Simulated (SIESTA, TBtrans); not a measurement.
# Transport through point contact of two Au(111) tips, apexes (Au and Au) 2.95 Å apart as built, 3 x 3 cell (relaxed at zero bias, lead layers held), part 2 of 3

The experiment to be met: in break junctions of the monovalent metals, Au among them, the last plateau before tunnelling lies close to 1 G0 and is taken as a one-atom contact (Quantum properties of atomic-sized conductors (review, 2002), arXiv cond-mat/0208239). Which level of theory is enough for the transmission of point contact of two Au(111) tips, apexes (Au and Au) 2.95 Å apart as built, 3 x 3 cell (relaxed at zero bias, lead layers held)? The current runs along the third cell vector; the first and last atoms are layers of the leads.

SIESTA 5.4.2 and TBtrans 5.4.2; PBE, numerical atomic orbitals (SZP), PseudoDojo norm-conserving files converted to PSML; other levels are named step by step (the session's first sound run).

So far. Step 2 (Relaxation with the leads held): The path lists 10 of the run's 25 geometries, picked evenly, with step numbers rebuilt afterwards that can be off by one. From the first geometry to the last the energy changes by -1.92 eV. Step 3 (Bulk run of the lead): SIESTA lists orbital radii in bohr. The longest on the lead's atoms, 6.13 bohr, is 3.24 Å, so two such orbitals overlap up to 6.49 Å; the nearest atoms of layers two apart are 9.78 Å apart.

## 4. Self-consistent junction, 0 V, case PBE, SZP, periodic

This step: PBE, numerical atomic orbitals (SZP), PseudoDojo norm-conserving files converted to PSML; periodic run of the junction (SIESTA 5.4.2).

System of this step: point contact of two Au(111) tips, apexes (Au and Au) 2.95 Å apart as built, 3 x 3 cell as built, then relaxed. The cell holds 71 atoms: 71 Au. Cell: a = 8.846 Å, b = 8.846 Å, c = 26.785 Å, α = 90.0°, β = 90.0°, γ = 60.0°. Regions: left electrode layer, 27 atoms (27 Au); scattering region, 17 atoms (17 Au); right electrode layer, 27 atoms (27 Au). The structure's axis is c.

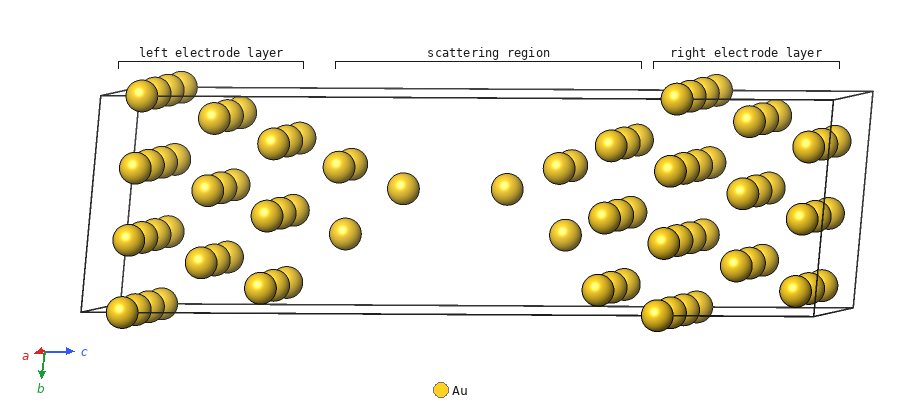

The cell of this step (gold yellow). Some periodic images of atoms are drawn too.

The junction runs as a periodic cell, and its Hamiltonian is saved for the transmission.

Input file DEV.fdf:

```
SystemLabel DEV
NumberOfAtoms 71
NumberOfSpecies 1
%block ChemicalSpeciesLabel
  1 79 Au
%endblock ChemicalSpeciesLabel
LatticeConstant 1.0 Ang
%block LatticeVectors
  8.845906 0.000000 0.000000
  4.422953 7.660779 0.000000
  0.000000 0.000000 26.784751
%endblock LatticeVectors
AtomicCoordinatesFormat Ang
%block AtomicCoordinatesAndAtomicSpecies
  0.000000 0.000000 1.203775 1
  1.474318 2.553593 1.203775 1
  2.948635 5.107186 1.203775 1
  2.948635 0.000000 1.203775 1
  4.422953 2.553593 1.203775 1
  5.897271 5.107186 1.203775 1
  5.897271 0.000000 1.203775 1
  7.371588 2.553593 1.203775 1
  8.845906 5.107186 1.203775 1
  1.474318 0.851198 3.611326 1
  2.948635 3.404791 3.611326 1
  4.422953 5.958384 3.611326 1
  4.422953 0.851198 3.611326 1
  5.897271 3.404791 3.611326 1
  7.371588 5.958384 3.611326 1
  7.371588 0.851198 3.611326 1
  8.845906 3.404791 3.611326 1
  10.320223 5.958384 3.611326 1
  2.948635 1.702395 6.018877 1
  4.422953 4.255988 6.018877 1
  5.897271 6.809581 6.018877 1
  5.897271 1.702395 6.018877 1
  7.371588 4.255988 6.018877 1
  8.845906 6.809581 6.018877 1
  8.845906 1.702395 6.018877 1
  10.320223 4.255988 6.018877 1
  11.794541 6.809581 6.018877 1
  5.896276 5.046869 8.161099 1
  4.471606 2.581670 8.161290 1
  7.318863 2.582894 8.161100 1
  5.895647 3.403853 10.281962 1
  5.892907 3.402278 14.077601 1
  5.894992 5.042159 16.205720 1
  4.474101 2.583122 16.207010 1
  7.314134 2.584142 16.205718 1
  2.948635 1.702395 18.358324 1
  4.422953 4.255988 18.358324 1
  5.897271 6.809581 18.358324 1
  5.897271 1.702395 18.358324 1
  7.371588 4.255988 18.358324 1
  8.845906 6.809581 18.358324 1
  8.845906 1.702395 18.358324 1
  10.320223 4.255988 18.358324 1
  11.794541 6.809581 18.358324 1
  0.000000 0.000000 20.765875 1
  1.474318 2.553593 20.765875 1
  2.948635 5.107186 20.765875 1
  2.948635 0.000000 20.765875 1
  4.422953 2.553593 20.765875 1
  5.897271 5.107186 20.765875 1
  5.897271 0.000000 20.765875 1
  7.371588 2.553593 20.765875 1
  8.845906 5.107186 20.765875 1
  1.474318 0.851198 23.173425 1
  2.948635 3.404791 23.173425 1
  4.422953 5.958384 23.173425 1
  4.422953 0.851198 23.173425 1
  5.897271 3.404791 23.173425 1
  7.371588 5.958384 23.173425 1
  7.371588 0.851198 23.173425 1
  8.845906 3.404791 23.173425 1
  10.320223 5.958384 23.173425 1
  2.948635 1.702395 25.580976 1
  4.422953 4.255988 25.580976 1
  5.897271 6.809581 25.580976 1
  5.897271 1.702395 25.580976 1
  7.371588 4.255988 25.580976 1
  8.845906 6.809581 25.580976 1
  8.845906 1.702395 25.580976 1
  10.320223 4.255988 25.580976 1
  11.794541 6.809581 25.580976 1
%endblock AtomicCoordinatesAndAtomicSpecies
XC.Functional GGA
XC.Authors PBE
PAO.BasisSize SZP
PAO.EnergyShift 0.01 Ry
PAO.SplitNorm 0.15
Mesh.Cutoff 250 Ry
ElectronicTemperature 300 K
Spin non-polarized
MaxSCFIterations 200
SCF.MustConverge true
SCF.DM.Tolerance 0.0001
SCF.H.Tolerance 0.001 eV
SCF.Mixer.Method Pulay
SCF.Mixer.Weight 0.05
SCF.Mixer.History 10
WriteMullikenPop 1
%block kgrid.MonkhorstPack
  3 0 0 0.0
  0 3 0 0.0
  0 0 1 0.0
%endblock kgrid.MonkhorstPack
%block TS.Elecs
  Left
  Right
%endblock TS.Elecs
%block TS.Elec.Left
  HS ELEC.TSHS
  chemical-potential Left
  semi-inf-direction -A3
  electrode-position 1
  bulk false
  Eta 0.0001 eV
  Out-of-core true
  tbt.Out-of-core false
%endblock TS.Elec.Left
%block TS.Elec.Right
  HS ELEC.TSHS
  chemical-potential Right
  semi-inf-direction +A3
  electrode-position end -1
  bulk false
  Eta 0.0001 eV
  Out-of-core true
  tbt.Out-of-core false
%endblock TS.Elec.Right
%block TS.ChemPots
  Left
  Right
%endblock TS.ChemPots
%block TS.ChemPot.Left
  mu V/2
  contour.eq
    begin
      C-Left
      T-Left
    end
%endblock TS.ChemPot.Left
%block TS.Contour.C-Left
  part circle
  from -130.0 eV + V/2 to -10 kT + V/2
  points 40
  method g-legendre
%endblock TS.Contour.C-Left
%block TS.Contour.T-Left
  part tail
  from prev to inf
  points 10
  method g-fermi
%endblock TS.Contour.T-Left
%block TS.ChemPot.Right
  mu -V/2
  contour.eq
    begin
      C-Right
      T-Right
    end
%endblock TS.ChemPot.Right
%block TS.Contour.C-Right
  part circle
  from -130.0 eV - V/2 to -10 kT - V/2
  points 40
  method g-legendre
%endblock TS.Contour.C-Right
%block TS.Contour.T-Right
  part tail
  from prev to inf
  points 10
  method g-fermi
%endblock TS.Contour.T-Right
TS.Elecs.Neglect.Principal true
TS.Contours.Eq.Pole 2.5 eV
%block TS.Contours.nEq
  neq
%endblock TS.Contours.nEq
%block TS.Contour.nEq.neq
  part line
  from -|V|/2 - 5 kT to |V|/2 + 5 kT
  delta 0.02 eV
  method mid-rule
%endblock TS.Contour.nEq.neq
SaveElectrostaticPotential true
DM.UseSaveDM true
SolutionMethod diagon
TS.HS.Save true
```

Run with:

```
$ OMP_NUM_THREADS=1 mpirun -n 8 siesta DEV.fdf > periodic.scf0.out
```

Output:

```text
[set-up: chosen lines alone; mixer, timer, moment and ruler lines and repeats of a warning are left out throughout]
                           *  WELCOME TO SIESTA  *
reinit: Reading from file DEV.fdf
reinit: System Label: DEV
Semicore shell(s) with  8 electrons included in the valence for Au
# WARNING: This information might be incomplete!
siesta: System type = bulk
initatomlists: Number of atoms, orbitals, and projectors:     71   923  1775
redata: Spin configuration                          = none
redata: Mesh Cutoff                                 =   250.0000 Ry
redata: Max. number of SCF Iter                     =      200
Total number of electrons:  1349.000000
siesta: k-grid: Number of k-points = 5
Attempting to read DM from file... Failed...
InitMesh: MESH = 80 x 80 x 256 = 1638400
InitMesh: Mesh cutoff (required, used) =   250.000   252.468 Ry
[...]
iscf     Eharris(eV)        E_KS(eV)     FreeEng(eV)     dDmax    Ef(eV) dHmax(eV)
   scf:    1  -285663.938042  -285970.723964  -285970.806759  0.656324  0.262822 34.908330
   scf:    2  -285722.210559  -286009.104596  -286009.167969  0.245510 -0.152034 33.971016
   scf:    3  -286092.318936  -286101.165182  -286101.202769  0.165251 -0.264604 12.031589
   scf:    4  -286183.079805  -286146.127509  -286146.161028  0.076967 -0.960196  7.553456
   scf:    5  -286199.877241  -286176.802979  -286176.853099  0.080983 -1.775314  4.649930
   scf:    6  -286185.941886  -286182.107998  -286182.135625  0.030602 -2.071066  1.788464
   scf:    7  -286184.483006  -286183.539476  -286183.563116  0.014859 -2.109459  1.875262
   scf:    8  -286183.781833  -286184.033805  -286184.057091  0.016812 -2.050888  1.601469
   scf:    9  -286184.158332  -286184.336859  -286184.356355  0.019973 -2.145749  0.593347
   scf:   10  -286184.229864  -286184.384272  -286184.405586  0.008535 -2.149341  0.947414
   scf:   11  -286184.478812  -286184.440735  -286184.463043  0.003990 -2.126679  0.545623
   scf:   12  -286184.371786  -286184.456808  -286184.478540  0.005710 -2.125792  0.415207
   scf:   13  -286184.479386  -286184.477897  -286184.499864  0.002195 -2.131378  0.049910
   scf:   14  -286184.478608  -286184.478428  -286184.500510  0.000364 -2.130504  0.023033
   scf:   15  -286184.478514  -286184.478497  -286184.500590  0.000130 -2.131503  0.017718
   scf:   16  -286184.478909  -286184.478721  -286184.500903  0.000283 -2.132481  0.008260
   scf:   17  -286184.478775  -286184.478754  -286184.501026  0.000209 -2.133748  0.007124
   scf:   18  -286184.478754  -286184.478755  -286184.501045  0.000071 -2.134150  0.004311
   scf:   19  -286184.478700  -286184.478729  -286184.501065  0.000118 -2.134829  0.001834
   scf:   20  -286184.478720  -286184.478724  -286184.501067  0.000011 -2.134935  0.001420
   scf:   21  -286184.478719  -286184.478722  -286184.501069  0.000017 -2.135097  0.001054
   scf:   22  -286184.478718  -286184.478720  -286184.501071  0.000018 -2.135172  0.000939
SCF Convergence by DM+H criterion
max |DM_out - DM_in|         :     0.0000176100
max |H_out - H_in|      (eV) :     0.0009394264
SCF cycle converged after 22 iterations
[...]
siesta: E_KS(eV) =          -286184.4787
[...]
Max    1.009212    constrained
[...]
siesta: Final energy (eV):
siesta:  Band Struct. =  -45314.343043
siesta:       Kinetic =   81852.527960
siesta:       Hartree =  473562.295318
siesta:         Edftu =       0.000000
siesta:       Eso     =       0.000000
siesta:    Ext. field =       0.000000
siesta:         Exch. =  -47334.173504
siesta:         Corr. =   -2918.039756
siesta:     Bulk bias =       0.000000
siesta:   Exch.-corr. =  -50252.213259
siesta:  Ion-electron =-1038252.063775
siesta:       Ion-ion =  246904.975035
siesta:       Ekinion =       0.000000
siesta: D3 dispersion =       0.000000
siesta:         Total = -286184.478720
siesta:         Fermi =      -2.135172
[...]
WARNING: BASIS_ENTHALPY and BASIS_HARRIS_ENTHALPY files are deprecated. They will be removed in future releases.
[...]
dhscf: Vacuum level (max, mean) =    1.752818    1.396357 eV
[...]
Job completed
Job completed
```

Run time: 2.5 min. Hardware: 8 MPI ranks of Arm Neoverse N1, shared host; peak memory 1.8 GiB.

This step gave:

| Property | Result |
| --- | --- |
| free energy | -286184.5011 eV |
| Fermi energy | -2.135 eV |
| orbitals | 923 |

This run is periodic; the leads' self-energies come in only at the next step. The largest force on an atom between the electrode layers is 1.3 eV/Å; atoms there that the relaxation held count too.

## 5. T(E) at 0 V, case PBE, SZP, periodic

This step: PBE, numerical atomic orbitals (SZP), PseudoDojo norm-conserving files converted to PSML; Hamiltonian of the periodic cell between leads' self-energies (TBtrans 5.4.2).

With the Hamiltonian fixed, the transmission follows on an energy grid along the real axis; no further self-consistency is needed.

Input file TBT.fdf:

```
TS.Voltage 0 eV
TBT.HS DEV.TSHS
%block TBT.k
  4 0 0 0.0
  0 4 0 0.0
  0 0 1 0.0
%endblock TBT.k
%block TBT.Contour.line
  from -0.62 eV to 0.62 eV
  delta 0.04 eV
  method mid-rule
%endblock TBT.Contour.line
TBT.T.Bulk true
TBT.DOS.Gf true
TBT.T.Eig 5
TBT.Elecs.Eta 0.0001 eV
%include DEV.fdf
```

Run with:

```
$ OMP_NUM_THREADS=1 mpirun -n 8 tbtrans TBT.fdf > periodic.tbt0.out
```

Output:

```text
[set-up: chosen lines alone; mixer, timer, moment and ruler lines and repeats of a warning are left out throughout]
                           *  WELCOME TO TBtrans  *
reinit: Reading from file TBT.fdf
reinit: System Label: DEV
tbt: Number of transport k-points = 10
tbt: Electronic temperature (reference)             =  300.0000 K
tbt: No applied bias
tbt:           >> Electrodes <<
tbt: >> Left
tbt:   Chemical shift                               =    0.000000 eV
tbt:   Electronic temperature                       =  300.000000 K
tbt:   Electrode self-energy imaginary Eta          =  0.1000E-03 eV
tbt: >> Right
tbt:   Chemical shift                               =    0.000000 eV
tbt:   Electronic temperature                       =  300.000000 K
tbt:   Electrode self-energy imaginary Eta          =  0.1000E-03 eV
ts:              >> TBtrans contour <<
 Left principal cell is perfect!
 Right principal cell is perfect!
Region (17): [A]-device
  [ 28 -- 44 ]
  [ 1 -- 27 ]
  [ 28 -- 31 ]
  [ 45 -- 71 ]
  [ 33 -- 44 ]
Region (3): [TRI] device region
tbt: [memory] sum of electrode and sparse: 26.832 MB
tbt: Estimated file size of DEV.TBT.nc: 1.111 MB
[...]
Currents (ensure entire Fermi function window):
Left -> Right, V [V] / I [A]:  0.00000     V /  0.00000     A
Left -> Right, V [V] / P [W]:  0.00000     V /  0.00000     W
```

It took 4.7 min on 8 MPI ranks; peak memory 0.77 GiB.

Numbers from this step:

* transmission at the Fermi level: 0.6128
* open channels of the lead: 7.685
* conductance: 0.6129 G₀

One spin. The transmission by energy, zero at the Fermi level:

| energy (eV) | transmission |
| --- | --- |
| -0.600 | 0.352 |
| -0.520 | 0.365 |
| -0.400 | 0.389 |
| -0.320 | 0.407 |
| -0.240 | 0.444 |
| -0.120 | 0.514 |
| -0.040 | 0.574 |
| 0.000 | 0.613 |
| 0.040 | 0.665 |
| 0.080 | 0.695 |
| 0.120 | 0.590 |
| 0.240 | 0.416 |
| 0.320 | 0.425 |
| 0.400 | 0.441 |
| 0.520 | 0.470 |
| 0.600 | 0.491 |

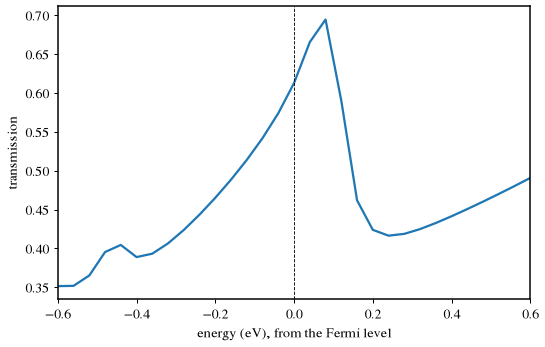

Transmission, plotted against energy.

At the mean Fermi level; k in fractions of b1, b2. Transmission by k:

| k1 | k2 | weight | t |
| --- | --- | --- | --- |
| -0.25 | -1.09e-17 | 0.125 | 0.8452 |
| 0 | 0 | 0.0625 | 0.071 |
| 0.5 | 2.17e-17 | 0.0625 | 0.5199 |
| -0.25 | 0.25 | 0.125 | 0.5176 |
| 0 | 0.25 | 0.125 | 0.8452 |
| 0.25 | 0.25 | 0.125 | 0.8448 |
| 0.5 | 0.25 | 0.125 | 0.5174 |
| -0.25 | 0.5 | 0.125 | 0.5174 |
| 0 | 0.5 | 0.0625 | 0.5199 |
| 0.5 | 0.5 | 0.0625 | 0.5197 |

One spin. Table of open channels of the lead by energy, zero at the Fermi level:

| energy (eV) | open channels of the lead |
| --- | --- |
| -0.600 | 5.81 |
| -0.520 | 6.56 |
| -0.400 | 7.68 |
| -0.320 | 7.68 |
| -0.240 | 7.68 |
| -0.120 | 7.69 |
| -0.040 | 7.69 |
| 0.000 | 7.69 |
| 0.040 | 7.68 |
| 0.120 | 7.31 |
| 0.240 | 7.31 |
| 0.320 | 7.31 |
| 0.400 | 7.31 |
| 0.520 | 7.31 |
| 0.600 | 7.31 |

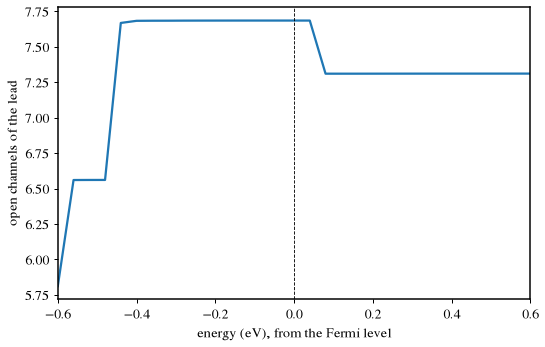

Open channels of the lead against energy.

The eigenchannel transmission by energy, zero at the Fermi level:

| energy (eV) | channel 1 | channel 2 | channel 3 |
| --- | --- | --- | --- |
| -0.600 | 0.351 | 4.3e-4 | 3.5e-4 |
| -0.520 | 0.364 | 5.0e-4 | 4.0e-4 |
| -0.440 | 0.404 | 5.8e-4 | 4.7e-4 |
| -0.400 | 0.388 | 6.3e-4 | 5.0e-4 |
| -0.320 | 0.405 | 7.2e-4 | 5.8e-4 |
| -0.240 | 0.442 | 8.3e-4 | 6.7e-4 |
| -0.160 | 0.487 | 9.5e-4 | 7.8e-4 |
| -0.120 | 0.512 | 0.00102 | 8.4e-4 |
| -0.040 | 0.572 | 0.00119 | 9.8e-4 |
| 0.000 | 0.610 | 0.00128 | 0.00106 |
| 0.040 | 0.663 | 0.00140 | 0.00114 |
| 0.120 | 0.588 | 0.00140 | 0.00110 |
| 0.160 | 0.459 | 0.00151 | 1.0e-3 |
| 0.240 | 0.414 | 0.00176 | 0.00103 |
| 0.320 | 0.422 | 0.00206 | 0.00118 |
| 0.400 | 0.438 | 0.00240 | 0.00139 |
| 0.440 | 0.447 | 0.00259 | 0.00151 |
| 0.520 | 0.465 | 0.00299 | 0.00179 |
| 0.600 | 0.485 | 0.00344 | 0.00212 |

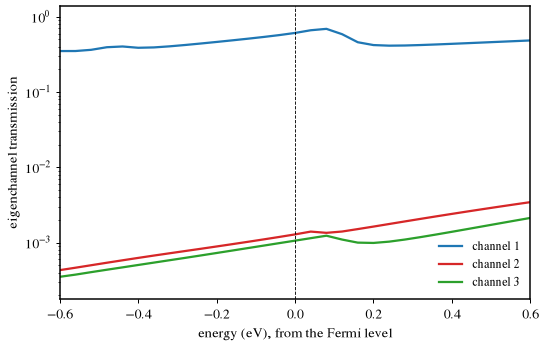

Eigenchannel transmission against energy.

The conductance is 0.613 G0. At the Fermi level one eigenchannel carries it, with T = 0.61 (means over the transverse mesh). By hand: With G0 = 2e²/h = 77.48 µS, G = 0.613 × 77.48 µS = 47.5 µS, a resistance of 21.1 kΩ a cell.

## 6. The junction at zero bias, case basis SZ

This step: PBE, numerical atomic orbitals (SZ), PseudoDojo norm-conserving files converted to PSML; periodic run of the junction (SIESTA 5.4.2).

Changed here: basis SZ. A smaller basis is cheaper as a rule and a larger one more complete; the conductance shows what that is worth. The electrode was run again at this level first.

DEV.fdf, as its differences from that of step 4:

```diff
@@ -88,3 +88,3 @@
 XC.Authors PBE
-PAO.BasisSize SZP
+PAO.BasisSize SZ
 PAO.EnergyShift 0.01 Ry
```

Run with:

```
$ OMP_NUM_THREADS=1 mpirun -n 8 siesta DEV.fdf > sz.scf0.out
```

Output:

```text
[...]
initatomlists: Number of atoms, orbitals, and projectors:     71   710  1775
siesta: k-grid: Number of k-points = 5
Attempting to read DM from file... Failed...
InitMesh: MESH = 80 x 80 x 256 = 1638400
[...]
iscf     Eharris(eV)        E_KS(eV)     FreeEng(eV)     dDmax    Ef(eV) dHmax(eV)
[...]
scf:   15  -285885.263491  -285885.263503  -285885.306933  0.000221  2.105704  0.002679
   scf:   16  -285885.263523  -285885.263513  -285885.306935  0.000150  2.105912  0.001966
   scf:   17  -285885.263529  -285885.263521  -285885.306936  0.000081  2.105918  0.001036
   scf:   18  -285885.263522  -285885.263521  -285885.306936  0.000005  2.105915  0.000878
[...]
SCF Convergence by DM+H criterion
max |DM_out - DM_in|         :     0.0000050150
max |H_out - H_in|      (eV) :     0.0008783028
SCF cycle converged after 18 iterations
siesta:         Total = -285885.263521
siesta:         Fermi =       2.105915
dhscf: Vacuum level (max, mean) =    1.406977    1.314294 eV
Job completed
```

Wall time 72 s (8 MPI ranks); peak memory 1.6 GiB.

The largest force on an atom between the electrode layers is 2.4 eV/Å.

## 7. Transmission at zero bias, case basis SZ

This step: PBE, numerical atomic orbitals (SZ), PseudoDojo norm-conserving files converted to PSML; Hamiltonian of the periodic cell between leads' self-energies (TBtrans 5.4.2).

TBT.fdf is that of step 5.

Run with:

```
$ OMP_NUM_THREADS=1 mpirun -n 8 tbtrans TBT.fdf > sz.tbt0.out
```

Output:

```text
[set-up: chosen lines alone; mixer, timer, moment and ruler lines and repeats of a warning are left out throughout]
                           *  WELCOME TO TBtrans  *
reinit: Reading from file TBT.fdf
reinit: System Label: DEV
tbt: Number of transport k-points = 10
tbt: Electronic temperature (reference)             =  300.0000 K
tbt: No applied bias
tbt:           >> Electrodes <<
tbt: >> Left
tbt:   Chemical shift                               =    0.000000 eV
tbt:   Electronic temperature                       =  300.000000 K
[...]
tbt:   Electronic temperature                       =  300.000000 K
tbt:   Electrode self-energy imaginary Eta          =  0.1000E-03 eV
ts:              >> TBtrans contour <<
 Left principal cell is perfect!
 Right principal cell is perfect!
Region (17): [A]-device
  [ 28 -- 44 ]
  [ 1 -- 27 ]
  [ 28 -- 31 ]
  [ 45 -- 71 ]
  [ 33 -- 44 ]
Region (3): [TRI] device region
tbt: [memory] sum of electrode and sparse: 14.348 MB
tbt: Estimated file size of DEV.TBT.nc: 878.574 kB
[...]
Currents (ensure entire Fermi function window):
Left -> Right, V [V] / I [A]:  0.00000     V /  0.00000     A
Left -> Right, V [V] / P [W]:  0.00000     V /  0.00000     W
```

The job ended after 2.3 min (8 MPI ranks; peak memory 0.55 GiB).

One spin. Transmission against energy, zero at the Fermi level:

| energy (eV) | transmission |
| --- | --- |
| -0.600 | 0.175 |
| -0.480 | 0.173 |
| -0.320 | 0.172 |
| -0.200 | 0.168 |
| -0.080 | 0.164 |
| 0.000 | 0.161 |
| 0.080 | 0.158 |
| 0.200 | 0.153 |
| 0.320 | 0.148 |
| 0.480 | 0.141 |
| 0.600 | 0.136 |

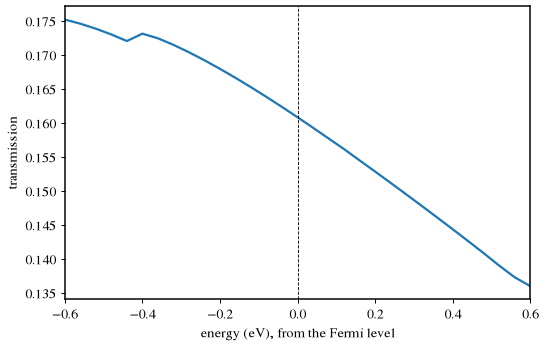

Transmission against energy.

The conductance is 0.161 G0, 0.26 times that of the case PBE, SZP, periodic. At the Fermi level one eigenchannel carries it, with T = 0.16 (means over the transverse mesh). The thermopower is positive, since T(E) falls through the Fermi level. By hand: Mott's formula S = −(π²k²T/3e) d ln T/dE has the factor 7.33 µV/K × eV at 300 K; T(−0.05 eV) = 0.1627 and T(+0.05 eV) = 0.1589 give a slope of -0.238 per eV and S ≈ 1.74 µV/K, against 1.74 from the full integral.

## 8. The junction at zero bias, case functional LDA

This step: LDA, numerical atomic orbitals (SZP), PseudoDojo norm-conserving files converted to PSML; periodic run of the junction (SIESTA 5.4.2).

Changed here: functional LDA. The functional moves the levels of the channel against the Fermi level. The electrode was run again at this level first.

DEV.fdf, as its differences from that of step 6:

```diff
@@ -86,5 +86,5 @@
 %endblock AtomicCoordinatesAndAtomicSpecies
-XC.Functional GGA
-XC.Authors PBE
-PAO.BasisSize SZ
+XC.Functional LDA
+XC.Authors PW92
+PAO.BasisSize SZP
 PAO.EnergyShift 0.01 Ry
```

Run with:

```
$ OMP_NUM_THREADS=1 mpirun -n 8 siesta DEV.fdf > lda.scf0.out
```

Output:

```text
[...]
initatomlists: Number of atoms, orbitals, and projectors:     71   923  1775
siesta: k-grid: Number of k-points = 5
Attempting to read DM from file... Failed...
InitMesh: MESH = 80 x 80 x 256 = 1638400
[...]
iscf     Eharris(eV)        E_KS(eV)     FreeEng(eV)     dDmax    Ef(eV) dHmax(eV)
[...]
scf:   20  -284923.896067  -284923.896071  -284923.921228  0.000009 -2.505619  0.001500
   scf:   21  -284923.896052  -284923.896062  -284923.921230  0.000025 -2.505761  0.001123
   scf:   22  -284923.896055  -284923.896059  -284923.921231  0.000008 -2.505795  0.001003
   scf:   23  -284923.896046  -284923.896052  -284923.921232  0.000012 -2.505818  0.000720
[...]
SCF Convergence by DM+H criterion
max |DM_out - DM_in|         :     0.0000116837
max |H_out - H_in|      (eV) :     0.0007204605
SCF cycle converged after 23 iterations
siesta:         Total = -284923.896052
siesta:         Fermi =      -2.505818
dhscf: Vacuum level (max, mean) =    1.723847    1.328514 eV
Job completed
```

Wall time 2.5 min (8 MPI ranks); peak memory 1.8 GiB.

The largest force on an atom between the electrode layers is 1.3 eV/Å; atoms there that the relaxation held count too.

(Part 2 of 3 ends here.)

[Logs are printed without paths, hosts, clocks, repeated set-up lines and the standing remarks that a program may print on its own settings, such as how far it seeks lower states.]

[Hosts, paths, dates, database ids (printed as entryN), source tags and the programs' standing remarks are cut or masked in the printed files.]

[The hand estimate by Mott's formula is printed only where it lies within 25 % of the full integral.]
